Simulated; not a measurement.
Single-point calculation of Ta3N

Ta3N (P-3m1, 8 atoms in the cell), computed with DFT PBE, scalar-relativistic, plane waves, PAW, no spin polarisation.

The structure derives from a Materials Project entry. It belongs to a series of runs on one base structure; here: the relaxed cell repeated 2 times. Figures and captions count atoms from 1; the log counts them from 0 in places.

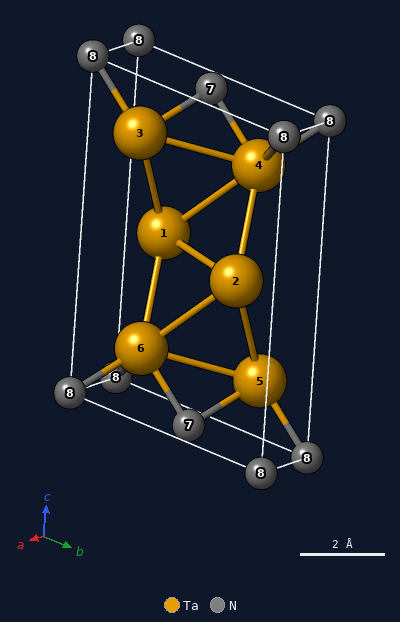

Figure 1. The structure as given in the input (ball-and-stick view of the cell of the calculation, seen slightly off an axis; atoms are numbered from 1 in the order of the input). An atom can appear more than once, as a periodic image.

**The input**
```yaml
crystal:
  lattice:
    - [-3.0217748296, 0.0, 0.0]
    - [0.0, 5.2338675339, 0.0]
    - [1.5108874148, -2.616933767, -7.5575881696]
  atoms:
    - { symbol: Ta, position: [0.25, 0.25, 0.5] }
    - { symbol: Ta, position: [0.75, 0.75, 0.5] }
    - { symbol: Ta, position: [0.9132024729, 0.2465358062, 0.8264049458] }
    - { symbol: Ta, position: [0.4132024729, 0.7465358062, 0.8264049458] }
    - { symbol: Ta, position: [0.0867975271, 0.7534641938, 0.1735950542] }
    - { symbol: Ta, position: [0.5867975271, 0.2534641938, 0.1735950542] }
    - { symbol: "N", position: [0.5, 0.5, 0.0] }
    - { symbol: "N", position: [0.0, 0.0, 0.0] }
basis:
  ecutwfc: 420
kpoints:
  mp_grid: { grid: [12, 12, 12] }
hamiltonian:
  xc: pbe
scf:
  occupations: { method: gaussian, width: 0.15 }
output:
  forces: true
  stress: true
  eigenvalues: true
```

Launched with:
```bash
dft run input.yaml --threads 2 --pin off --max-ram 5120MiB --backend cpu --events-out ev --progress --plain --runs-dir out
```

**The program's output**
```
Engine: dft, x86_64-unknown-linux-gnu
Pseudopotentials: kind: paw
Pseudopotential: Ta, paw, valence charge 13, recommended cutoff 420 eV (normal), Ta.paw
Pseudopotential: N, paw, valence charge 5, recommended cutoff 420 eV (normal), N.paw
Functional definition: PBE
  parameter kappa = 0.804
  parameter beta = 0.06672455060314922
  exchange = pbe_x(kappa = kappa, mu = beta*pi^2/3)
  correlation = pbe_c(beta = beta)
Crystal: 8 atoms, lattice volume = 119.528 Å³
Basis set: ecut = 420 eV, 2369 PW (Γ), exchange–correlation on 48×72×120 points (8 copies of the dense FFT grid, shifted against one another)
Bands: 53, of which v1, the nominal top of the filled ones, is band 44 counted from 1 (43 counted from 0)
Symmetry: 8 space group operations
Space group: P-3m1 (ITA 164), of the structure as read, at distance tolerance 4.9e-5 Å
k-points: 476 of 1728
Non-local potential: Ta, projectors of the file, l = 0: 3, l = 1: 2, l = 2: 2, l = 3: 1
Non-local potential: N, projectors of the file, l = 0: 2, l = 1: 2, l = 2: 1
PAW form: soft (Blöchl's): semilocal exchange-correlation on the pseudo side does not see the compensation charge
PAW one-centre angular grid: Ta, 590 points (default); XC on 64 Gauss nodes
PAW one-centre angular grid: N, 110 points (default); XC on 64 Gauss nodes
Initial density: superposition of atomic densities (neutral atoms: chi_scale 0, normalization atom), corrected by the library's trained network
Initial wavefunctions: pseudopotential atomic-orbital guess
Functional: x = pbe(κ = 0.804, μ = 0.2195149727645171), c = pbe(β = 0.06672455060314922)
SCF iter   1: F=—  HF=-60365.220574 eV  |F-HF|=—  |Δ(HF+E_count)|=         —  Δρ=8.61e-3  dr2=2.12e-1  ethr=1.77e-3  ⟨swp⟩=6.0  Hψ=98223  notcnv=0
preconditioner: auto → Kerker (q_TF=auto, 2.593 Å⁻¹)  [metal: Δε(μ)=0.001 eV  Ē_g=6.650 eV  σ=0.150 eV  W_gap=0.00  n_scr=44 (ndim 8)  ℏωp=21.5 eV  f_vac=0.000  D(μ)=6.58/eV (n_scr^D=64)]
SCF iter   2: F=—  HF=-60365.201234 eV  |F-HF|=—  |Δ(HF+E_count)|=   1.93e-2  Δρ=4.42e-3  dr2=1.75e-2  ethr=2.41e-4  ⟨swp⟩=1.0  Hψ=29057  notcnv=0  defer=4
SCF iter   3: F=—  HF=-60365.198674 eV  |F-HF|=—  |Δ(HF+E_count)|=   2.56e-3  Δρ=2.03e-3  dr2=4.46e-3  ethr=1.99e-5  ⟨swp⟩=1.2  Hψ=24419  notcnv=0  defer=4
SCF iter   4: F=—  HF=-60365.197694 eV  |F-HF|=—  |Δ(HF+E_count)|=   9.81e-4  Δρ=3.37e-4  dr2=1.98e-4  ethr=5.07e-6  ⟨swp⟩=2.0  Hψ=32614  notcnv=0  defer=4
SCF iter   5: F=—  HF=-60365.197675 eV  |F-HF|=—  |Δ(HF+E_count)|=   1.84e-5  Δρ=1.86e-4  dr2=4.15e-5  ethr=2.25e-7  ⟨swp⟩=2.0  Hψ=33812  notcnv=0  defer=4
SCF iter   6: F=—  HF=-60365.197682 eV  |F-HF|=—  |Δ(HF+E_count)|=   6.57e-6  Δρ=3.88e-5  dr2=5.56e-6  ethr=4.72e-8  ⟨swp⟩=2.0  Hψ=32796  notcnv=0  defer=4
SCF iter   7: F=—  HF=-60365.197681 eV  |F-HF|=—  |Δ(HF+E_count)|=   3.25e-7  Δρ=7.75e-6  dr2=1.05e-7  ethr=6.31e-9  ⟨swp⟩=2.0  Hψ=27738  notcnv=0  defer=4
SCF iter   8: F=-60365.197681 eV  HF=-60365.197681 eV  |F-HF|=7.06e-10  |Δ(HF+E_count)|=   1.11e-8  Δρ=1.14e-6  dr2=1.68e-9  ethr=1.14e-10  ⟨swp⟩=10.6  Hψ=94833  notcnv=0
SCF 1 converged in 8 iterations: F = -60365.197681 eV  dr2 = 1.68e-9
  greatest PAW one-centre occupation: 0.999 electrons in one spin orbital (limit 2), on the Ta atom at site 5 (counted from 0), in its partial waves of l = 0
```

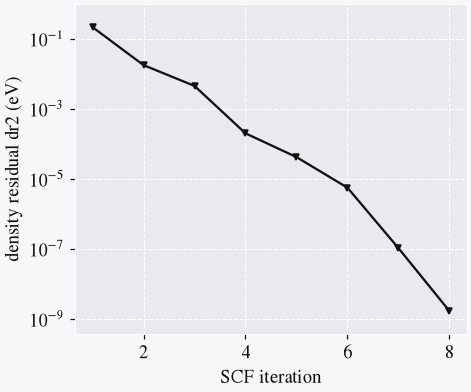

Figure 2. Convergence of the self-consistent field: density residual dr2 against the SCF iteration. The residual falls at every step.

```
SCF converged after 8 iterations
Free energy (F): -60365.197681 eV
Harris-Foulkes:  -60365.197681 eV  (|F-HF|=7.06e-10)
Internal energy: -60365.121920 eV  (E = F + TS)
E sigma→0 (E₀):  -60365.159801 eV
Entropy (-TS):   -0.075761 eV (-9.470 meV/atom)
Fermi energy:    18.905342 eV
--- Per-component energies (eV) ---
  E_band       = -596.632636
  E_kinetic    = 2457.972908
  E_local      = -3787.945301  (includes V_loc(G=0)·N_el)
  E_nonlocal   = 175.008380
  E_hartree    = 1326.112737
  E_xc         = -1431.917743
  E_vxc        = -1378.448017  (∫ρ·V_xc dr)
  E_paw        = -50633.624115  (= ΣΔE_a)
  E_vpaw       = -715.446604  (= ΣTr[D̂ρ^β])
  E_aug_tail   = 0.001066  (compensation charges beyond the density's cutoff)
  E_ewald      = -8470.729852
  E_smearing   = -0.075761  (= −TS)
  E_closure    = -0.000000  (closes the sum)
  Σ components = -60365.197681   (vs F -60365.197681, Δ=0.00e0)
--- Forces (eV/Å), atoms counted from 1 ---
  atom   1  Ta     0.00000000     0.00000000     0.00000000
  atom   2  Ta     0.00000000     0.00000000     0.00000000
  atom   3  Ta     0.00000000    -0.00504196    -0.00756912
  atom   4  Ta     0.00000000    -0.00504196    -0.00756912
  atom   5  Ta     0.00000000     0.00504196     0.00756912
  atom   6  Ta     0.00000000     0.00504196     0.00756912
  atom   7  N     -0.00000000    -0.00000000     0.00000000
  atom   8  N      0.00000000     0.00000000     0.00000000
  max |Σ_I F_I| component: 1.73e-18 eV/Å
--- Stress (GPa, compression-positive) ---
       -0.007704       0.000000       0.000000
        0.000000       0.029922      -0.040176
        0.000000      -0.040176      -0.024185
  P = ⅓ Tr σ = -0.0007 GPa (-0.007 kbar)
--- Band table (eV; the first three rows and the last of 476) ---
  k-point 0: bands = ["-49.3685", "-49.3423", "-49.3068", "-49.2985", "-48.7915", "-48.7432", "-16.4138", "-16.2971", "-16.2157", "-15.9215", "-15.8915", "-15.8782", "-15.7810", "-15.7001", "-15.5788", "-15.5783", "-15.5508", "-15.5503", "-15.5245", "-15.1422", "-15.1336", "-15.0975", "-14.9422", "-14.9416", "1.8058", "2.6263", "10.3869", "10.5785", "12.1575", "12.2753", "13.2149", "13.5166", "13.5169", "15.0794", "15.2285", "15.3309", "15.9997", "17.4694", "17.5978", "17.6494", "18.4763", "18.4763", "18.5358", "19.0729", "19.2336", "19.2336", "19.8023", "19.8149", "20.2274", "20.7699", "20.7700", "21.2137", "21.2137"]
  k-point 1: bands = ["-49.3684", "-49.3424", "-49.3068", "-49.2985", "-48.7914", "-48.7432", "-16.4126", "-16.2988", "-16.2235", "-15.9107", "-15.9099", "-15.8571", "-15.7815", "-15.6995", "-15.5790", "-15.5785", "-15.5505", "-15.5501", "-15.5250", "-15.1431", "-15.1375", "-15.0975", "-14.9422", "-14.9416", "1.8070", "2.6262", "10.3633", "10.5842", "12.1957", "12.2780", "13.2161", "13.5165", "13.5168", "15.0394", "15.2328", "15.3209", "15.9904", "17.4617", "17.5486", "17.7387", "18.4875", "18.4876", "18.4917", "19.1117", "19.2477", "19.2478", "19.7795", "19.8392", "20.1670", "20.7262", "20.7263", "21.1872", "21.1873"]
  k-point 2: bands = ["-49.3682", "-49.3426", "-49.3068", "-49.2985", "-48.7914", "-48.7432", "-16.4090", "-16.3036", "-16.2424", "-15.9327", "-15.8803", "-15.8301", "-15.7828", "-15.6980", "-15.5795", "-15.5790", "-15.5500", "-15.5495", "-15.5268", "-15.1484", "-15.1453", "-15.0978", "-14.9422", "-14.9416", "1.8102", "2.6258", "10.3026", "10.5998", "12.2851", "12.2973", "13.2192", "13.5156", "13.5160", "14.9503", "15.2272", "15.2911", "15.9593", "17.4471", "17.5403", "17.8677", "18.3731", "18.5194", "18.5194", "19.2065", "19.2881", "19.2881", "19.7200", "19.8990", "20.0317", "20.6148", "20.6148", "21.1082", "21.1083"]
  k-point 475: bands = ["-49.3068", "-49.3068", "-49.2986", "-49.2986", "-48.7432", "-48.7432", "-16.4033", "-16.4033", "-16.3101", "-16.3101", "-15.9512", "-15.9512", "-15.8041", "-15.8041", "-15.7848", "-15.7848", "-15.6964", "-15.6964", "-15.5291", "-15.5291", "-15.1484", "-15.1484", "-15.0985", "-15.0985", "2.6254", "2.6254", "10.6212", "10.6212", "12.2950", "12.2950", "13.2236", "13.2236", "14.8490", "14.8490", "15.2048", "15.2048", "15.9083", "15.9083", "17.5895", "17.5895", "18.0093", "18.0093", "19.2841", "19.2841", "19.6669", "19.6669", "19.8869", "19.8869", "21.9233", "21.9233", "23.1622", "23.1622", "23.3994"]
```

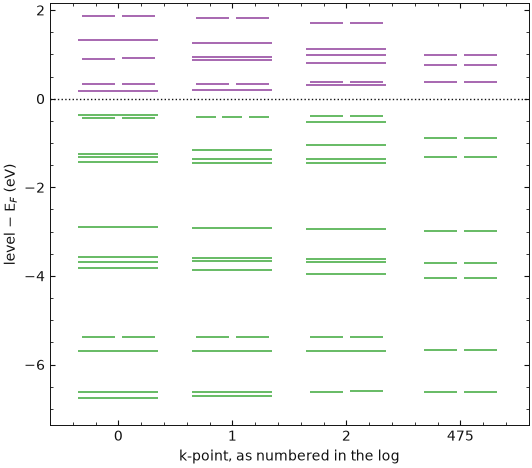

Figure 3. Kohn–Sham levels near the Fermi level (dotted) at the few k-points that the log prints; levels within 0.02 eV of each other stand side by side. The system is metallic on the full mesh.

**Key numbers**

```json
{"quantity": "outcome", "value": "converged"}
{"quantity": "space group (tolerance 0.01 Å)", "value": "P-3m1 (164)"}
{"quantity": "electrons treated", "value": "88"}
{"quantity": "free energy", "value": "−60365.1977 eV"}
{"quantity": "Fermi energy", "value": "18.905 eV"}
{"quantity": "gap on the k-point mesh", "value": "none (metallic)"}
{"quantity": "pressure", "value": "0.00 GPa"}
{"quantity": "largest force (length of the vector)", "value": "0.009 eV/Å"}
{"quantity": "hardware", "value": "2 threads of AMD EPYC (Zen 5), 32 GiB of memory available, shared host"}
{"quantity": "wall time", "value": "31 s (CPU time 59 s)"}
{"quantity": "peak memory", "value": "1.9 GiB"}
```

**Remarks**

Spin–orbit coupling is left out, which matters for Ta.
